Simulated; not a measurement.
# Run report: Mo2HS4, geometry relaxation (part 1 of 3)

The run: geometry relaxation of Mo2HS4 (slab, 7 atoms in the cell). Method and program: DFT PBE+D3(BJ), scalar-relativistic, plane waves, PAW, spin-polarised.

The structure derives from an entry of the Crystallography Open Database. The input holds or restrains some coordinates. Forces given for the steps count only the free coordinates. It belongs to a series of runs on one base structure; here: H put at a top S site.

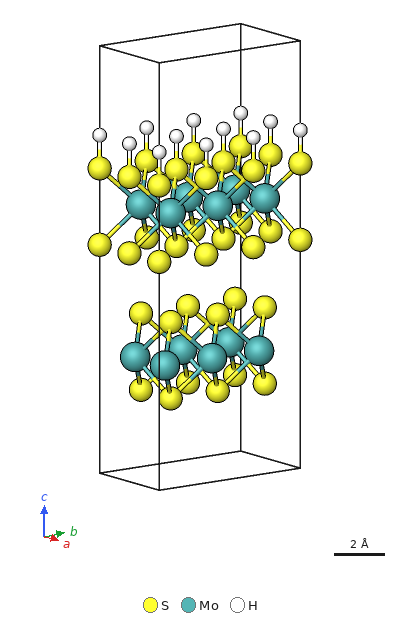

**Figure 1.** The structure as given in the input (ball-and-stick view of the 2 × 3 repeat of the cell, with the vacuum cut short, seen slightly off an axis). An atom can appear more than once, as a periodic image.

### The input
```yaml
crystal:
  lattice:
    - [3.1529487575, 0.0, 0.0]
    - [-1.5764743788, 2.7305337209, 0.0]
    - [0.0, 0.0, 28.1237673923]
  atoms:
    - { symbol: S, position: [0.3333333333, 0.6666666667, 0.302235468] }
    - { symbol: Mo, position: [0.6666666667, 0.3333333333, 0.3578603801] }
    - { symbol: S, position: [0.3333333333, 0.6666666667, 0.4134308266] }
    - { symbol: S, position: [0.0, 0.0, 0.5166419865] }
    - { symbol: Mo, position: [0.3333333333, 0.6666666667, 0.5723003787] }
    - { symbol: S, position: [0.0, 0.0, 0.628054299] }
    - { symbol: H, position: [0.0, 0.0, 0.6764119738], spin: 1.0 }
basis:
  ecutwfc: 420
kpoints:
  mp_grid: { grid: [9, 9, 1] }
hamiltonian:
  xc: pbe
  dispersion: d3bj
scf:
  occupations: { method: gaussian, width: 0.05 }
output:
  forces: true
  eigenvalues: true
  populations: true
  write_density: true
  write_potential: true
  elf: true
  volumetric_format: npy
magnetization:
  spin_polarized: true
relax:
  adjacent_minimum: "off"
  f_tol: 0.03
  max_steps: 70
  constraints: [{ sites: [0, 1, 2] }]
efield:
  axis: 3
  dipole_correction: true
  ramp_width: 0.04
```

Run on 2 threads of Arm Neoverse V2, 24 GiB of memory available, shared host.

Command:
```bash
dft run input.yaml --threads 2 --pin off --max-ram 5120MiB --backend cpu --events-out ev --progress --plain --runs-dir out
```

### Output
```
Engine: dft, aarch64-unknown-linux-gnu
Pseudopotentials: kind: paw
Pseudopotential: S, paw, valence charge 6, recommended cutoff 420 eV (normal), S.paw
Pseudopotential: Mo, paw, valence charge 14, recommended cutoff 420 eV (normal), Mo.paw
Pseudopotential: H, paw, valence charge 1, recommended cutoff 420 eV (normal), H.paw
Functional definition: PBE
  parameter kappa = 0.804
  parameter beta = 0.06672455060314922
  exchange = pbe_x(kappa = kappa, mu = beta*pi^2/3)
  correlation = pbe_c(beta = beta)
Crystal: 7 atoms, lattice volume = 242.124 Å³
Basis set: ecut = 420 eV, 4665 PW (Γ), exchange–correlation on 48×48×384 points (8 copies of the dense FFT grid, shifted against one another)
Bands: 34, of which v1, the nominal top of the filled ones, is band 27 counted from 1 (26 counted from 0)
Symmetry: 6 space group operations
k-points: 12 of 81 (time reversal used)
Non-local potential: S, projectors of the file, l = 0: 2, l = 1: 2, l = 2: 2
Non-local potential: Mo, projectors of the file, l = 0: 3, l = 1: 2, l = 2: 2, l = 3: 1
Non-local potential: H, projectors of the file, l = 0: 2, l = 1: 1
PAW form: soft (Blöchl's): semilocal exchange-correlation on the pseudo side does not see the compensation charge
PAW one-centre angular grid: S, 110 points (default); XC on 64 Gauss nodes
PAW one-centre angular grid: Mo, 590 points (default); XC on 64 Gauss nodes
PAW one-centre angular grid: H, 110 points (default); XC on 64 Gauss nodes
Starting moments: Σ|m| = 1 μB on 1 of 7 sites
Initial wavefunctions: pseudopotential atomic-orbital guess
Functional: x = pbe(κ = 0.804, μ = 0.2195149727645171), c = pbe(β = 0.06672455060314922)
SCF iter   1: F=—  HF=-13544.057782 eV  |F-HF|=—  |Δ(HF+E_count)|=         —  Δρ=3.15e-2 (↑2.86e-2 ↓3.15e-2)  dr2=1.24e1  dr2_m=2.12e-1  M=0.409 μB ∫|m|=0.511 μB  β_m=0.30  ethr=3.10e-3  p=0.000 e·Å  D=9.38e-7 V/Å  ΔV_dip=-0.00 eV  dr2_dipole=5.72e-1  V_vac-E_F(+/−)=4.67/4.67 eV  ⟨swp⟩=11.0  Hψ=4674  notcnv=0
efield: sawtooth ramp at fractional position 0.9693 (placed from the atoms, in the widest stretch of the axis that holds none; the zero of the levels goes with the place), width 0.0400; the density the first Hamiltonian is built on has a dipole p = 0.000 e·Å; the dipole correction subtracts the counter field D = 9.38e-7 V/Å, which shifts the + side's vacuum level by -0.00 eV against the − side's; the planar-averaged density in the ramp window peaks in size at 2.1e-6 e/Å³
preconditioner: auto → LDOS  [metal: Δε(μ)=0.024 eV  Ē_g=9.004 eV  σ=0.050 eV  W_gap=0.26  n_scr=18 (ndim 8)  ℏωp=14.5 eV  f_vac=0.527  D(μ)=3.55/eV (n_scr^D=14)]
spin=Collinear: LDOS preconditioning applied to the charge; magnetization (m = ρ↑ − ρ↓) channel mixes plain (no charge-response kernel on spin).
SCF iter   2: F=—  HF=-13542.286393 eV  |F-HF|=—  |Δ(HF+E_count)|=    1.77e0  Δρ=1.89e-2 (↑1.54e-2 ↓1.89e-2)  dr2=3.93e0  dr2_m=1.42e-1  M=0.379 μB ∫|m|=0.449 μB  β_m=0.30  ethr=3.10e-3  p=0.036 e·Å  D=2.67e-2 V/Å  ΔV_dip=-0.75 eV  dr2_dipole=1.99e-1  V_vac-E_F(+/−)=4.39/5.14 eV  ⟨swp⟩=3.0  Hψ=1831  notcnv=0  defer=50  κ⁻¹=1.0e0(r=1)
SCF iter   3: F=—  HF=-13541.982608 eV  |F-HF|=—  |Δ(HF+E_count)|=   3.04e-1  Δρ=1.29e-2 (↑9.94e-3 ↓1.29e-2)  dr2=1.63e0  dr2_m=8.92e-2  M=0.371 μB ∫|m|=0.425 μB  β_m=0.30  ethr=3.10e-3  p=-0.002 e·Å  D=-1.47e-3 V/Å  ΔV_dip=0.04 eV  dr2_dipole=3.96e-1  V_vac-E_F(+/−)=4.07/4.03 eV  ⟨swp⟩=2.5  Hψ=1415  notcnv=0  defer=49  κ⁻¹=3.0e-1(r=2)
SCF iter   4: F=—  HF=-13541.885762 eV  |F-HF|=—  |Δ(HF+E_count)|=   9.68e-2  Δρ=8.67e-3 (↑6.54e-3 ↓8.67e-3)  dr2=6.24e-1  dr2_m=5.51e-2  M=0.358 μB ∫|m|=0.397 μB  β_m=0.30  ethr=3.08e-3  p=0.052 e·Å  D=3.90e-2 V/Å  ΔV_dip=-1.10 eV  dr2_dipole=1.24e-2  V_vac-E_F(+/−)=3.79/4.88 eV  ⟨swp⟩=2.6  Hψ=1319  notcnv=0  defer=43  κ⁻¹=1.0e-1(r=3)
SCF iter   5: F=—  HF=-13541.863874 eV  |F-HF|=—  |Δ(HF+E_count)|=   2.19e-2  Δρ=5.17e-3 (↑4.41e-3 ↓5.17e-3)  dr2=7.82e-2  dr2_m=3.34e-2  M=0.344 μB ∫|m|=0.379 μB  β_m=0.30  ethr=1.18e-3  p=0.060 e·Å  D=4.49e-2 V/Å  ΔV_dip=-1.26 eV  dr2_dipole=1.07e-2  V_vac-E_F(+/−)=3.46/4.72 eV  ⟨swp⟩=2.4  Hψ=1159  notcnv=0  defer=42  κ⁻¹=1.1e-2(r=4)
SCF iter   6: F=—  HF=-13541.883892 eV  |F-HF|=—  |Δ(HF+E_count)|=   2.00e-2  Δρ=3.55e-3 (↑3.20e-3 ↓3.55e-3)  dr2=2.12e-2  dr2_m=2.03e-2  M=0.319 μB ∫|m|=0.351 μB  β_m=0.30  ethr=1.47e-4  p=0.076 e·Å  D=5.71e-2 V/Å  ΔV_dip=-1.60 eV  dr2_dipole=1.36e-3  V_vac-E_F(+/−)=3.29/4.89 eV  ⟨swp⟩=2.5  Hψ=1399  notcnv=0  defer=44  κ⁻¹=6.6e-4(r=5)
SCF iter   7: F=—  HF=-13541.899824 eV  |F-HF|=—  |Δ(HF+E_count)|=   1.59e-2  Δρ=2.50e-3 (↑2.50e-3 ↓2.47e-3)  dr2=6.14e-3  dr2_m=1.25e-2  M=0.300 μB ∫|m|=0.327 μB  β_m=0.30  ethr=4.00e-5  p=0.089 e·Å  D=6.63e-2 V/Å  ΔV_dip=-1.87 eV  dr2_dipole=6.26e-5  V_vac-E_F(+/−)=3.11/4.98 eV  ⟨swp⟩=2.1  Hψ=1430  notcnv=0  defer=44  κ⁻¹=5.5e-5(r=6)
SCF iter   8: F=—  HF=-13541.909257 eV  |F-HF|=—  |Δ(HF+E_count)|=   9.43e-3  Δρ=1.99e-3 (↑1.81e-3 ↓1.99e-3)  dr2=3.23e-3  dr2_m=7.65e-3  M=0.282 μB ∫|m|=0.308 μB  β_m=1.18  ethr=1.16e-5  p=0.092 e·Å  D=6.91e-2 V/Å  ΔV_dip=-1.94 eV  dr2_dipole=4.53e-5  V_vac-E_F(+/−)=3.07/5.01 eV  ⟨swp⟩=2.4  Hψ=1268  notcnv=0  defer=44
Mixer restart at iter 8: flushing history
spin-set hold released at iteration 8 (site moments contracting): the magnetisation degrees of freedom join the quasi-Newton model from the next iteration; the mixer history was flushed
SCF iter   9: F=—  HF=-13541.923085 eV  |F-HF|=—  |Δ(HF+E_count)|=   1.38e-2  Δρ=6.72e-4 (↑6.72e-4 ↓5.50e-4)  dr2=2.47e-3  dr2_m=6.51e-4  M=0.209 μB ∫|m|=0.229 μB  β_m=0.33  ethr=6.09e-6  p=0.093 e·Å  D=6.93e-2 V/Å  ΔV_dip=-1.95 eV  dr2_dipole=7.40e-5  V_vac-E_F(+/−)=3.05/5.00 eV  ⟨swp⟩=3.1  Hψ=1640  notcnv=0  defer=43
density mixer auto → msr1: a metal under ldos (density of states about μ 0.63 of a free-electron gas's, 18 screened modes)
SCF iter  10: F=—  HF=-13541.923791 eV  |F-HF|=—  |Δ(HF+E_count)|=   7.06e-4  Δρ=5.68e-4 (↑5.68e-4 ↓4.77e-4)  dr2=1.71e-3  dr2_m=5.07e-4  M=0.198 μB ∫|m|=0.217 μB  β_m=0.56  ethr=4.66e-6  p=0.092 e·Å  D=6.90e-2 V/Å  ΔV_dip=-1.94 eV  dr2_dipole=8.03e-5  V_vac-E_F(+/−)=3.05/4.99 eV  ⟨swp⟩=2.1  Hψ=875  notcnv=0  defer=42
SCF iter  11: F=—  HF=-13541.925292 eV  |F-HF|=—  |Δ(HF+E_count)|=   1.50e-3  Δρ=4.71e-4 (↑4.71e-4 ↓3.90e-4)  dr2=2.93e-3  dr2_m=2.59e-4  M=0.161 μB ∫|m|=0.177 μB  β_m=0.48  ethr=3.23e-6  p=0.095 e·Å  D=7.10e-2 V/Å  ΔV_dip=-2.00 eV  dr2_dipole=4.78e-4  V_vac-E_F(+/−)=3.04/5.04 eV  ⟨swp⟩=2.0  Hψ=1224  notcnv=0  defer=42
SCF iter  12: F=—  HF=-13541.925743 eV  |F-HF|=—  |Δ(HF+E_count)|=   4.51e-4  Δρ=3.55e-4 (↑3.55e-4 ↓3.14e-4)  dr2=4.86e-3  dr2_m=1.50e-4  M=0.140 μB ∫|m|=0.153 μB  β_m=0.34  ethr=3.23e-6  p=0.090 e·Å  D=6.74e-2 V/Å  ΔV_dip=-1.90 eV  dr2_dipole=3.72e-4  V_vac-E_F(+/−)=3.03/4.93 eV  ⟨swp⟩=2.1  Hψ=1138  notcnv=0  defer=42
SCF iter  13: F=—  HF=-13541.925408 eV  |F-HF|=—  |Δ(HF+E_count)|=   3.35e-4  Δρ=2.07e-4 (↑2.05e-4 ↓2.07e-4)  dr2=1.28e-4  dr2_m=8.36e-5  M=0.120 μB ∫|m|=0.131 μB  β_m=0.57  ethr=3.23e-6  p=0.093 e·Å  D=6.95e-2 V/Å  ΔV_dip=-1.95 eV  dr2_dipole=1.13e-5  V_vac-E_F(+/−)=3.03/4.99 eV  ⟨swp⟩=2.0  Hψ=1061  notcnv=0  defer=42
SCF iter  14: F=—  HF=-13541.925691 eV  |F-HF|=—  |Δ(HF+E_count)|=   2.83e-4  Δρ=1.35e-4 (↑1.29e-4 ↓1.35e-4)  dr2=2.91e-5  dr2_m=3.61e-5  M=0.086 μB ∫|m|=0.093 μB  β_m=0.79  ethr=2.42e-7  p=0.093 e·Å  D=6.94e-2 V/Å  ΔV_dip=-1.95 eV  dr2_dipole=1.70e-6  V_vac-E_F(+/−)=3.03/4.99 eV  ⟨swp⟩=2.6  Hψ=1475  notcnv=0  defer=42
SCF iter  15: F=—  HF=-13541.925815 eV  |F-HF|=—  |Δ(HF+E_count)|=   1.25e-4  Δρ=7.52e-5 (↑6.07e-5 ↓7.52e-5)  dr2=3.54e-5  dr2_m=7.31e-6  M=0.050 μB ∫|m|=0.053 μB  β_m=0.76  ethr=4.25e-8  p=0.093 e·Å  D=6.92e-2 V/Å  ΔV_dip=-1.95 eV  dr2_dipole=7.04e-7  V_vac-E_F(+/−)=3.04/4.99 eV  ⟨swp⟩=23.0  Hψ=9786  notcnv=0
SCF iter  16: F=—  HF=-13541.925836 eV  |F-HF|=—  |Δ(HF+E_count)|=   2.05e-5  Δρ=4.49e-5 (↑3.13e-5 ↓4.49e-5)  dr2=1.66e-5  dr2_m=2.44e-6  M=0.034 μB ∫|m|=0.036 μB  β_m=0.78  ethr=4.25e-8  p=0.092 e·Å  D=6.89e-2 V/Å  ΔV_dip=-1.94 eV  dr2_dipole=2.24e-6  V_vac-E_F(+/−)=3.05/4.98 eV  ⟨swp⟩=13.0  Hψ=7874  notcnv=0
SCF iter  17: F=—  HF=-13541.925848 eV  |F-HF|=—  |Δ(HF+E_count)|=   1.19e-5  Δρ=2.62e-5 (↑1.92e-5 ↓2.62e-5)  dr2=5.93e-6  dr2_m=9.24e-7  M=0.021 μB ∫|m|=0.022 μB  β_m=0.81  ethr=3.14e-8  p=0.092 e·Å  D=6.89e-2 V/Å  ΔV_dip=-1.94 eV  dr2_dipole=6.92e-7  V_vac-E_F(+/−)=3.05/4.99 eV  ⟨swp⟩=14.6  Hψ=7728  notcnv=0
SCF iter  18: F=—  HF=-13541.925853 eV  |F-HF|=—  |Δ(HF+E_count)|=   4.64e-6  Δρ=1.43e-5 (↑1.31e-5 ↓1.43e-5)  dr2=3.29e-6  dr2_m=2.73e-7  M=0.013 μB ∫|m|=0.013 μB  β_m=0.76  ethr=1.12e-8  p=0.092 e·Å  D=6.88e-2 V/Å  ΔV_dip=-1.94 eV  dr2_dipole=5.90e-7  V_vac-E_F(+/−)=3.05/4.99 eV  ⟨swp⟩=13.9  Hψ=7494  notcnv=0
SCF iter  19: F=—  HF=-13541.925854 eV  |F-HF|=—  |Δ(HF+E_count)|=   1.81e-6  Δρ=9.95e-6 (↑7.80e-6 ↓9.95e-6)  dr2=1.88e-6  dr2_m=8.02e-8  M=0.006 μB ∫|m|=0.007 μB  β_m=0.76  ethr=6.20e-9  p=0.092 e·Å  D=6.89e-2 V/Å  ΔV_dip=-1.94 eV  dr2_dipole=1.50e-7  V_vac-E_F(+/−)=3.05/4.99 eV  ⟨swp⟩=13.8  Hψ=7341  notcnv=0
SCF iter  20: F=—  HF=-13541.925855 eV  |F-HF|=—  |Δ(HF+E_count)|=   4.50e-7  Δρ=7.65e-6 (↑4.91e-6 ↓7.65e-6)  dr2=8.81e-7  dr2_m=5.04e-8  M=0.001 μB ∫|m|=0.001 μB  β_m=0.88  ethr=3.56e-9  p=0.092 e·Å  D=6.89e-2 V/Å  ΔV_dip=-1.94 eV  dr2_dipole=3.30e-8  V_vac-E_F(+/−)=3.05/4.99 eV  ⟨swp⟩=13.0  Hψ=7109  notcnv=0
SCF iter  21: F=—  HF=-13541.925855 eV  |F-HF|=—  |Δ(HF+E_count)|=   1.54e-7  Δρ=7.06e-6 (↑6.13e-6 ↓7.06e-6)  dr2=2.57e-6  dr2_m=2.51e-8  M=-0.004 μB ∫|m|=0.004 μB  β_m=0.62  ethr=1.66e-9  p=0.092 e·Å  D=6.89e-2 V/Å  ΔV_dip=-1.94 eV  dr2_dipole=4.65e-7  V_vac-E_F(+/−)=3.05/4.98 eV  ⟨swp⟩=13.0  Hψ=6986  notcnv=0  recentre
SCF iter  22: F=—  HF=-13541.925855 eV  |F-HF|=—  |Δ(HF+E_count)|=   1.11e-7  Δρ=5.15e-6 (↑3.68e-6 ↓5.15e-6)  dr2=6.88e-7  dr2_m=2.64e-8  M=-0.002 μB ∫|m|=0.002 μB  β_m=0.55  ethr=1.66e-9  p=0.092 e·Å  D=6.89e-2 V/Å  ΔV_dip=-1.94 eV  dr2_dipole=2.06e-8  V_vac-E_F(+/−)=3.05/4.99 eV  ⟨swp⟩=12.4  Hψ=6515  notcnv=0
SCF iter  23: F=-13541.925855 eV  HF=-13541.925855 eV  |F-HF|=3.52e-8  |Δ(HF+E_count)|=   4.70e-8  Δρ=2.36e-6 (↑1.66e-6 ↓2.36e-6)  dr2=6.59e-8  dr2_m=5.97e-9  M=-0.002 μB ∫|m|=0.002 μB  ethr=1.30e-9  p=0.092 e·Å  D=6.89e-2 V/Å  ΔV_dip=-1.94 eV  dr2_dipole=3.43e-9  V_vac-E_F(+/−)=3.05/4.99 eV  ⟨swp⟩=10.6  Hψ=5783  notcnv=0
WARN: the starting moments were not kept: the SCF closed with an absolute magnetisation of 1.8e-3 μB, where they sum to 1 μB in size (1 site). That is at most 0.1 of that sum. Measured as dr2_m measures the in/out step, that magnetisation stands 5.3e-7 eV from none, at or under the dr2_threshold of 2.3e-5 eV: it is no larger than a step whose dr2_m would equal this threshold. The system may hold no moment; this SCF shows only that its start led to no more than that. To try another start: raise the starting moments (crystal.atoms[].spin, magnetization.per_species, magnetization.initial_magnetization, or on a non-collinear deck that types none of these the spinor_matrix: blocks that start its atoms; where the total moment is fixed, keep their sum and leave initial_magnetization as it is; typed ones take the place of any that the run laid by itself, positive ones on a crystal's lanthanoids without a Hubbard term where scf.initial_density.shell_occupations: [] is typed) or, if the notice of its spin-set hold's release reads "site moments contracting" or "site moments show no strong build", lengthen the hold (scf.mixing.spin_hold: { on: { confirm: 4 } }). Each may lead to a state that holds a moment. A second SCF, from the converged charge density, with the starting moments and any scf.initial_density.shell_occupations laid on it anew, would have followed, and was not run: the deck does not ask for one (magnetization.retry_lost_moments is false, the default). To let it run, set magnetization.retry_lost_moments: true and run the deck again, where that key's refused combinations let it; where memory then withholds it, that run's warning says so.
SCF 1 converged in 23 iterations: F = -13541.925855 eV  dr2 = 6.59e-8
  greatest PAW one-centre occupation: 0.998 electrons in one spin orbital (limit 2), on the Mo atom at site 4 (counted from 0), in its partial waves of l = 0
relax step   1: F+E_penalty+E_count = -13541.92585484 eV  Δ(F+E_penalty+E_count) = +0.000e0 eV  max|allowed force component| = 1.052e0 eV/Å  Δτ_max = 0.0000 Å  (23 SCF iters, dr2 threshold 2.25e-5 eV, accepted)
Initial density: handed on by an earlier stage of this run
Starting moments: Σ|m| = 1 μB on 1 of 7 sites; this step starts from the density that it was given
Initial wavefunctions: those handed on with the density
iter 1 solved again at ethr=3.29e-5 eV; its pass at ethr=3.10e-3 eV (dr2=1.74e-2 eV) is discarded
```

The PBE+D3(BJ) relaxation behind this (7 atoms in its input) took 2.6 min (wall time) on 2 threads of Arm Neoverse V2. The machine was shared with other jobs. The program was a development build.
